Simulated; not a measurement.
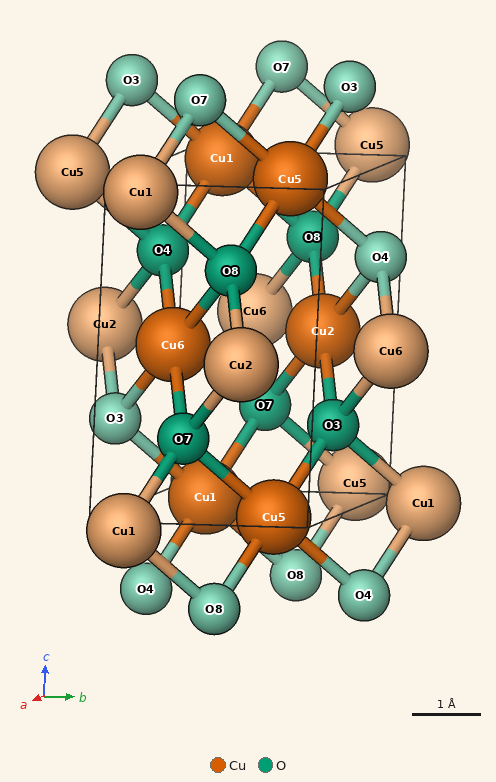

Fig. 1: The structure as given in the input (ball-and-stick view of the cell of the calculation, seen slightly off an axis; neighbours outside the cell are drawn fainter; atoms are numbered from 1 in the order of the input).

**Run report: CuO, geometry relaxation (part 1 of 4)**

System: CuO (C2/c, 8 atoms in the cell).
Method: DFT, PBE, plane waves, PAW, Ueff = 4 eV on Cu d, spin-polarised.

The structure derives from an entry of the Crystallography Open Database. Figures and captions count atoms from 1; the log counts them from 0 in places.

## Input file
```yaml
crystal:
  lattice:
    - [4.6661570343, 0.0, -0.0467066155]
    - [0.0, 3.3647134699, 0.0]
    - [-0.9070114184, 0.0, 4.9802957688]
  atoms:
    - { symbol: Cu, position: [0.24425, 0.25, 0.00185], spin: 0.58 }
    - { symbol: Cu, position: [0.24425, -0.25, 0.50185], spin: 0.58 }
    - { symbol: O, position: [0.4942510913, -0.0901714916, 0.2518500669] }
    - { symbol: O, position: [0.4942510913, 0.0901714916, 0.7518500669] }
    - { symbol: Cu, position: [0.74425, 0.75, 0.00185], spin: -0.58 }
    - { symbol: Cu, position: [0.74425, 0.25, 0.50185], spin: -0.58 }
    - { symbol: O, position: [0.9942489087, 0.4098285084, 0.2518499331] }
    - { symbol: O, position: [0.9942489087, 0.5901714916, 0.7518499331] }
basis:
  ecutwfc: 300
  ecutrho_ratio: 4
kpoints:
  mp_grid: { grid: [4, 6, 4] }
hamiltonian:
  xc: pbe
  hubbard:
    sites:
      - { species: Cu, l: d, u_eff: 4.0, starting_ns: start.occupation_matrices }
    ns_hold: { iters: 6 }
scf:
  occupations: { method: gaussian, width: 0.05 }
  lower_state_search: "off"
output:
  forces: true
  stress: true
  eigenvalues: true
  populations: true
magnetization:
  spin_polarized: true
relax:
  f_tol: 0.01
  max_steps: 40
  cell: { stress_tol: 0.1, fix: [volume] }
```

Launch command:
```bash
dft run input.yaml --threads 2 --pin off --max-ram 5120MiB --backend cpu --events-out ev --progress --plain --runs-dir out
```

## What the program printed
```
Warning: basis.ecutwfc = 300 eV is below the records' recommended 420 eV, and the density's cutoff is lower with it unless basis.ecutrho_ratio is high enough to keep the records' density cutoff: compare with a run at a higher cutoff
Warning: basis.ecutrho_ratio = 4 (ecutrho = 1200 eV) is below the records' recommended 1680 eV
Warning: crystal.symmetry: narrowed to the stabiliser of the occupation matrices — unitary ops 4 → 4, anti-unitary 4 → 0; lowered by the specified shells (site 0, l: d), (site 1, l: d), (site 4, l: d), (site 5, l: d); largest admitted image defect 2.2e-15, smallest excluded 2.5e-6 — at a rounding scale rather than a splitting's, so precision (not physics) most likely lowered the group: (i) a fixed point transcribed at too few decimals — re-emit the block at full precision (to 7 decimals or more, rounded to nearest) from a symmetrised source (a converged report's `n_mat` / `n_mat_spinor`) (of a frozen-density pass: in the run whose state it reads); (ii) an ideal-frame block (an integer orbital projector, an idealised texture) on a cell whose axes stand turned off the Cartesian frame, by the skew part of `crystal.lattice` components quoted to fewer than ~8 significant digits (a pasted vc-relax cell, a converted CIF) or by a rigid turn of the whole cell — no re-emission of the block helps: idealise the lattice (type its vectors, and each `position_ang` with them, on the ideal axes at full precision, or, with the positions in fractional coordinates, give it by lengths and angles where the standard orientation, in which the cell is then laid, is the block's frame; more digits alone cure only the first) (of a frozen-density pass: in the run whose state it reads); (iii) or the lowering is deliberate and this small, and then it is physics — the group the occupation matrices admit
Cu: projections on atomic orbitals take those of the free atom [Ne] 3s2 3p6 3d10 4s1, of charge +0.00 (hamiltonian.pseudopotentials.projection_atoms); the dataset's partial waves leave at most 2.0e-6 of an orbital's norm unspanned inside its sphere
O: projections on atomic orbitals take those of the free atom [He] 2s2 2p4, of charge +0.00 (hamiltonian.pseudopotentials.projection_atoms); the dataset's partial waves leave at most 1.9e-8 of an orbital's norm unspanned inside its sphere
hamiltonian.hubbard.sites[].starting_ns: atoms 0, 1, 4, 5 take their starting occupation matrices from start.occupation_matrices, whose run converged (SHA-256 )
Engine: dft, aarch64-unknown-linux-gnu
Pseudopotentials: kind: paw
Pseudopotential: Cu, paw, valence charge 19, recommended cutoff 420 eV (normal), Cu.paw
Pseudopotential: O, paw, valence charge 6, recommended cutoff 420 eV (normal), O.paw
Functional definition: PBE
  parameter kappa = 0.804
  parameter beta = 0.06672455060314922
  exchange = pbe_x(kappa = kappa, mu = beta*pi^2/3)
  correlation = pbe_c(beta = beta)
Crystal: 8 atoms, lattice volume = 78.050 Å³
Basis set: ecut = 300 eV, 923 PW (Γ), exchange–correlation on 54×40×60 points (8 copies of the dense FFT grid, shifted against one another)
Bands: 62, of which v1, the nominal top of the filled ones, is band 50 counted from 1 (49 counted from 0)
Symmetry: 4 space group operations
Space group: P21/c (ITA 14), of the structure as read, at distance tolerance 4.3e-5 Å
Magnetic group: BNS 14.84 (UNI 91), of the structure as read, at distance tolerance 4.3e-5 Å
k-points: 40 of 96
Non-local potential: Cu, projectors of the file, l = 0: 3, l = 1: 2, l = 2: 3, l = 3: 1
Non-local potential: O, projectors of the file, l = 0: 2, l = 1: 2, l = 2: 1
PAW form: soft (Blöchl's): semilocal exchange-correlation on the pseudo side does not see the compensation charge
PAW one-centre angular grid: Cu, 590 points (default); XC on 64 Gauss nodes
PAW one-centre angular grid: O, 110 points (default); XC on 64 Gauss nodes
Initial density: superposition of atomic densities (chi_scale 0.1, normalization cell, long waves kept (reshape's long-wave potential 0.00 eV rms))
Starting moments: Σ|m| = 2.32 μB on 4 of 8 sites
Starting magnetic order: antiferromagnet; a translation exchanges its spin sublattices: spin-degenerate at every k-point
Initial wavefunctions: pseudopotential atomic-orbital guess
Functional: x = pbe(κ = 0.804, μ = 0.2195149727645171), c = pbe(β = 0.06672455060314922)
iter 1 solved again at ethr=7.59e-4 eV; its pass at ethr=3.10e-3 eV (dr2=7.59e-1 eV) is discarded
SCF iter   1: F=—  HF=-28758.081762 eV  |F-HF|=—  |Δ(HF+E_count)|=         —  Δρ=3.83e-2 (↑3.83e-2 ↓3.83e-2)  dr2=7.62e-1  dr2_m=3.12e-1  M=0.000 μB ∫|m|=2.235 μB  β_m=0.30  ethr=7.59e-4  ⟨swp⟩=1.9  Hψ=21207  notcnv=0
preconditioner: auto → Resta (q_TF=auto, 2.843 Å⁻¹)  ε∞=7.5  [insulator: Δε(μ)=0.072 eV  Ē_g=13.627 eV  σ=0.050 eV  W_gap=0.67  n_scr=34 (ndim 8)  ℏωp=34.7 eV  f_vac=0.000  D(μ)=1.11/eV (n_scr^D=4)  ε∞_Penn≈7.5]
spin=Collinear: Resta preconditioning applied to the charge; magnetization (m = ρ↑ − ρ↓) channel mixes plain (no charge-response kernel on spin).
SCF iter   2: F=—  HF=-28758.280401 eV  |F-HF|=—  |Δ(HF+E_count)|=   1.99e-1  Δρ=2.82e-2 (↑2.82e-2 ↓2.82e-2)  dr2=3.79e-1  dr2_m=1.83e-1  M=0.000 μB ∫|m|=2.481 μB  β_m=0.30  ethr=7.59e-4  ⟨swp⟩=2.0  Hψ=5896  notcnv=0
SCF iter   3: F=—  HF=-28758.472108 eV  |F-HF|=—  |Δ(HF+E_count)|=   1.92e-1  Δρ=1.83e-2 (↑1.83e-2 ↓1.83e-2)  dr2=1.50e-1  dr2_m=1.09e-1  M=-0.000 μB ∫|m|=2.574 μB  β_m=1.00  ethr=3.79e-4  ⟨swp⟩=2.7  Hψ=8554  notcnv=0  defer=422
SCF iter   4: F=—  HF=-28758.587475 eV  |F-HF|=—  |Δ(HF+E_count)|=   1.15e-1  Δρ=3.68e-3 (↑3.68e-3 ↓3.67e-3)  dr2=1.74e-2  dr2_m=5.55e-3  M=-0.000 μB ∫|m|=2.721 μB  β_m=1.00  ethr=1.50e-4  ⟨swp⟩=2.0  Hψ=7603  notcnv=0  defer=454
SCF iter   5: F=—  HF=-28758.630565 eV  |F-HF|=—  |Δ(HF+E_count)|=   4.31e-2  Δρ=2.07e-3 (↑2.07e-3 ↓2.07e-3)  dr2=8.37e-3  dr2_m=6.48e-4  M=0.000 μB ∫|m|=2.763 μB  β_m=1.00  ethr=1.74e-5  ⟨swp⟩=2.2  Hψ=7229  notcnv=0  defer=456
SCF iter   6: F=—  HF=-28758.659260 eV  |F-HF|=—  |Δ(HF+E_count)|=   2.87e-2  Δρ=2.03e-3 (↑2.03e-3 ↓2.03e-3)  dr2=6.75e-3  dr2_m=2.52e-4  M=-0.000 μB ∫|m|=2.753 μB  β_m=0.30  ethr=8.37e-6  ⟨swp⟩=2.0  Hψ=7662  notcnv=0  defer=456
Mixer restart at iter 6: flushing history
spin-set hold released at iteration 6 (site moments contracting): the magnetisation degrees of freedom join the quasi-Newton model from the next iteration; the mixer history was flushed
SCF iter   7: F=—  HF=-28758.675608 eV  |F-HF|=—  |Δ(HF+E_count)|=   1.63e-2  Δρ=7.85e-4 (↑7.83e-4 ↓7.85e-4)  dr2=1.97e-4  dr2_m=3.45e-4  M=0.000 μB ∫|m|=2.784 μB  β_m=0.30  ethr=6.75e-6  ⟨swp⟩=2.7  Hψ=8870  notcnv=0  defer=456
Mixer restart at iter 7: flushing history
SCF iter   8: F=—  HF=-28758.688547 eV  |F-HF|=—  |Δ(HF+E_count)|=         —  Δρ=7.26e-4 (↑7.26e-4 ↓7.24e-4)  dr2=6.76e-5  dr2_m=3.25e-4  M=-0.000 μB ∫|m|=2.793 μB  β_m=0.30  ethr=1.97e-7  ⟨swp⟩=2.0  Hψ=8524  notcnv=0  defer=456
SCF iter   9: F=—  HF=-28758.691922 eV  |F-HF|=—  |Δ(HF+E_count)|=   3.37e-3  Δρ=7.03e-4 (↑7.03e-4 ↓7.03e-4)  dr2=7.11e-5  dr2_m=3.28e-4  M=-0.000 μB ∫|m|=2.799 μB  β_m=0.65  ethr=6.76e-8  ⟨swp⟩=2.0  Hψ=8524  notcnv=0  defer=456
SCF iter  10: F=—  HF=-28758.695773 eV  |F-HF|=—  |Δ(HF+E_count)|=   3.85e-3  Δρ=3.58e-4 (↑3.58e-4 ↓3.56e-4)  dr2=1.23e-4  dr2_m=2.87e-5  M=-0.000 μB ∫|m|=2.817 μB  β_m=0.65  ethr=6.76e-8  ⟨swp⟩=2.7  Hψ=8977  notcnv=0  defer=456
SCF iter  11: F=—  HF=-28758.695793 eV  |F-HF|=—  |Δ(HF+E_count)|=   1.98e-5  Δρ=4.43e-4 (↑4.37e-4 ↓4.43e-4)  dr2=2.21e-4  dr2_m=6.70e-5  M=0.000 μB ∫|m|=2.824 μB  β_m=0.67  ethr=6.76e-8  ⟨swp⟩=2.0  Hψ=8528  notcnv=0  defer=456
SCF iter  12: F=—  HF=-28758.695772 eV  |F-HF|=—  |Δ(HF+E_count)|=   2.01e-5  Δρ=2.64e-5 (↑2.64e-5 ↓2.39e-5)  dr2=1.17e-6  dr2_m=1.84e-7  M=-0.000 μB ∫|m|=2.825 μB  β_m=0.76  ethr=6.76e-8  ⟨swp⟩=2.0  Hψ=8492  notcnv=0  defer=456
SCF iter  13: F=—  HF=-28758.695772 eV  |F-HF|=—  |Δ(HF+E_count)|=   1.07e-7  Δρ=2.10e-5 (↑2.10e-5 ↓1.35e-5)  dr2=2.67e-7  dr2_m=1.03e-7  M=0.000 μB ∫|m|=2.825 μB  β_m=0.88  ethr=1.17e-9  ⟨swp⟩=2.0  Hψ=6909  notcnv=0  defer=456
SCF iter  14: F=—  HF=-28758.695773 eV  |F-HF|=—  |Δ(HF+E_count)|=   3.00e-7  Δρ=2.59e-5 (↑1.01e-5 ↓2.59e-5)  dr2=5.12e-7  dr2_m=6.68e-8  M=-0.000 μB ∫|m|=2.825 μB  β_m=0.76  ethr=1.00e-10  ⟨swp⟩=7.6  Hψ=17709  notcnv=0
SCF iter  15: F=—  HF=-28758.695773 eV  |F-HF|=—  |Δ(HF+E_count)|=   2.06e-8  Δρ=1.15e-5 (↑1.15e-5 ↓6.60e-6)  dr2=1.28e-7  dr2_m=8.26e-9  M=0.000 μB ∫|m|=2.825 μB  β_m=0.66  ethr=2.67e-10  ⟨swp⟩=2.0  Hψ=8154  notcnv=0
SCF iter  16: F=-28758.695773 eV  HF=-28758.695773 eV  |F-HF|=4.78e-9  |Δ(HF+E_count)|=   2.38e-8  Δρ=2.29e-6 (↑2.29e-6 ↓2.27e-6)  dr2=8.62e-9  dr2_m=3.93e-10  M=-0.000 μB ∫|m|=2.825 μB  ethr=1.00e-10  ⟨swp⟩=3.0  Hψ=12887  notcnv=0
SCF 1 converged in 16 iterations: F = -28758.695773 eV  dr2 = 8.62e-9
  greatest PAW one-centre occupation: 1.000 electrons in one spin orbital (limit 2), on the Cu atom at site 1 (counted from 0), in its partial waves of l = 0
relax step   1: F+E_penalty+E_count = -28758.69577264 eV  Δ(F+E_penalty+E_count) = +0.000e0 eV  max|allowed force component| = 8.067e-2 eV/Å  Δτ_max = 0.0000 Å  P = +12.130 GPa  Ω = 78.050 Å³  fix = [volume]  reactions: volume +12.130 GPa  (16 SCF iters, dr2 threshold 1.00e-7 eV, accepted)
Basis set: ecut = 300 eV, 927 PW (Γ), exchange–correlation on 54×40×60 points (8 copies of the dense FFT grid, shifted against one another)
Initial density: handed on by an earlier stage of this run
Starting moments: Σ|m| = 2.32 μB on 4 of 8 sites; this step starts from the density that it was given
Initial wavefunctions: those handed on with the density
iter 1 solved again at ethr=4.71e-7 eV; its pass at ethr=3.10e-3 eV (dr2=4.71e-4 eV) is discarded
SCF iter   1: F=—  HF=-28758.698664 eV  |F-HF|=—  |Δ(HF+E_count)|=         —  Δρ=6.45e-4 (↑6.45e-4 ↓6.45e-4)  dr2=3.74e-4  dr2_m=6.49e-5  M=-0.000 μB ∫|m|=2.821 μB  β_m=0.30  ethr=4.71e-7  ⟨swp⟩=2.0  Hψ=19826  notcnv=0
preconditioner: auto → Resta (q_TF=auto, 2.843 Å⁻¹)  ε∞=7.5  [insulator: Δε(μ)=0.429 eV  Ē_g=13.614 eV  σ=0.050 eV  W_gap=1.00  n_scr=34 (ndim 8)  ℏωp=34.7 eV  f_vac=0.003  D(μ)=0.00/eV (n_scr^D=0)  ε∞_Penn≈7.5]
spin=Collinear: Resta preconditioning applied to the charge; magnetization (m = ρ↑ − ρ↓) channel mixes plain (no charge-response kernel on spin).
SCF iter   2: F=—  HF=-28758.698687 eV  |F-HF|=—  |Δ(HF+E_count)|=   2.24e-5  Δρ=4.05e-4 (↑4.05e-4 ↓4.05e-4)  dr2=8.68e-5  dr2_m=3.40e-5  M=-0.000 μB ∫|m|=2.823 μB  β_m=0.45  ethr=3.74e-7  ⟨swp⟩=1.4  Hψ=5080  notcnv=0
SCF iter   3: F=—  HF=-28758.698744 eV  |F-HF|=—  |Δ(HF+E_count)|=   5.73e-5  Δρ=1.92e-4 (↑1.92e-4 ↓1.92e-4)  dr2=3.18e-5  dr2_m=5.79e-6  M=-0.000 μB ∫|m|=2.822 μB  β_m=0.46  ethr=8.68e-8  ⟨swp⟩=2.0  Hψ=7244  notcnv=0
SCF iter   4: F=—  HF=-28758.698754 eV  |F-HF|=—  |Δ(HF+E_count)|=   1.00e-5  Δρ=4.60e-5 (↑4.60e-5 ↓4.60e-5)  dr2=3.04e-6  dr2_m=3.68e-7  M=-0.000 μB ∫|m|=2.823 μB  β_m=0.53  ethr=3.18e-8  ⟨swp⟩=2.4  Hψ=7306  notcnv=0
SCF iter   5: F=—  HF=-28758.698755 eV  |F-HF|=—  |Δ(HF+E_count)|=   6.85e-7  Δρ=1.35e-5 (↑1.35e-5 ↓1.34e-5)  dr2=4.58e-7  dr2_m=8.87e-9  M=-0.000 μB ∫|m|=2.822 μB  β_m=0.77  ethr=3.04e-9  ⟨swp⟩=2.0  Hψ=7684  notcnv=0
SCF iter   6: F=—  HF=-28758.698755 eV  |F-HF|=—  |Δ(HF+E_count)|=   3.24e-8  Δρ=4.19e-6 (↑3.64e-6 ↓4.19e-6)  dr2=2.85e-8  dr2_m=1.28e-9  M=-0.000 μB ∫|m|=2.822 μB  β_m=0.88  ethr=4.58e-10  ⟨swp⟩=2.0  Hψ=7389  notcnv=0
SCF iter   7: F=—  HF=-28758.698755 eV  |F-HF|=—  |Δ(HF+E_count)|=   4.82e-9  Δρ=3.10e-6 (↑2.04e-6 ↓3.10e-6)  dr2=1.25e-8  dr2_m=5.97e-10  M=0.000 μB ∫|m|=2.822 μB  β_m=0.88  ethr=2.85e-11  ⟨swp⟩=1.0  Hψ=12895  notcnv=0
Mixer restart at iter 7: flushing history
SCF iter   8: F=—  HF=-28758.698755 eV  |F-HF|=—  |Δ(HF+E_count)|=         —  Δρ=2.19e-6 (↑1.83e-6 ↓2.19e-6)  dr2=7.49e-9  dr2_m=3.50e-10  M=0.000 μB ∫|m|=2.822 μB  β_m=0.88  ethr=1.25e-11  ⟨swp⟩=1.0  Hψ=4960  notcnv=0
SCF iter   9: F=—  HF=-28758.698780 eV  |F-HF|=—  |Δ(HF+E_count)|=   2.50e-5  Δρ=4.77e-5 (↑4.77e-5 ↓4.21e-5)  dr2=1.20e-6  dr2_m=8.02e-7  M=-0.000 μB ∫|m|=2.823 μB  β_m=0.94  ethr=7.49e-12  ⟨swp⟩=3.0  Hψ=11143  notcnv=0
SCF iter  10: F=—  HF=-28758.698786 eV  |F-HF|=—  |Δ(HF+E_count)|=   5.92e-6  Δρ=3.46e-5 (↑3.46e-5 ↓3.09e-5)  dr2=1.28e-6  dr2_m=1.54e-7  M=0.000 μB ∫|m|=2.823 μB  β_m=0.97  ethr=7.49e-12  ⟨swp⟩=3.0  Hψ=12193  notcnv=0
SCF iter  11: F=—  HF=-28758.698788 eV  |F-HF|=—  |Δ(HF+E_count)|=   2.45e-6  Δρ=7.21e-5 (↑7.21e-5 ↓3.86e-5)  dr2=5.64e-6  dr2_m=3.53e-7  M=-0.000 μB ∫|m|=2.824 μB  β_m=0.79  ethr=7.49e-12  ⟨swp⟩=3.0  Hψ=12480  notcnv=0  recentre
SCF iter  12: F=-28758.698787 eV  HF=-28758.698787 eV  |F-HF|=4.01e-7  |Δ(HF+E_count)|=   1.12e-6  Δρ=1.72e-5 (↑1.72e-5 ↓1.44e-5)  dr2=3.98e-7  dr2_m=2.27e-8  M=0.000 μB ∫|m|=2.823 μB  ethr=7.49e-12  ⟨swp⟩=1.0  Hψ=17760  notcnv=0
SCF 2 converged in 12 iterations: F = -28758.698787 eV  dr2 = 3.98e-7
[... from here on the iterations of each SCF are left out, up to the last one ...]
relax step   2: F+E_penalty+E_count = -28758.69878668 eV  Δ(F+E_penalty+E_count) = -3.014e-3 eV  max|allowed force component| = 5.285e-2 eV/Å  Δτ_max = 0.0045 Å  P = +11.555 GPa  Ω = 78.050 Å³  energy of the carried Pulay correction = -1.734e-14 eV  fix = [volume]  reactions: volume +11.555 GPa  (12 SCF iters, dr2 threshold 8.00e-7 eV, accepted)
[... from here on the SCF iterations and repeated set-up lines of each step are left out, up to the last step ...]
SCF 3 converged in 11 iterations: F = -28758.700301 eV  dr2 = 4.56e-7
```

Cost: the run behind this (8 atoms in its input) took 11 min (wall time) on 2 threads of Arm Neoverse N1, with a peak memory of 0.54 GiB. The host was shared with other jobs. The program was a development build.
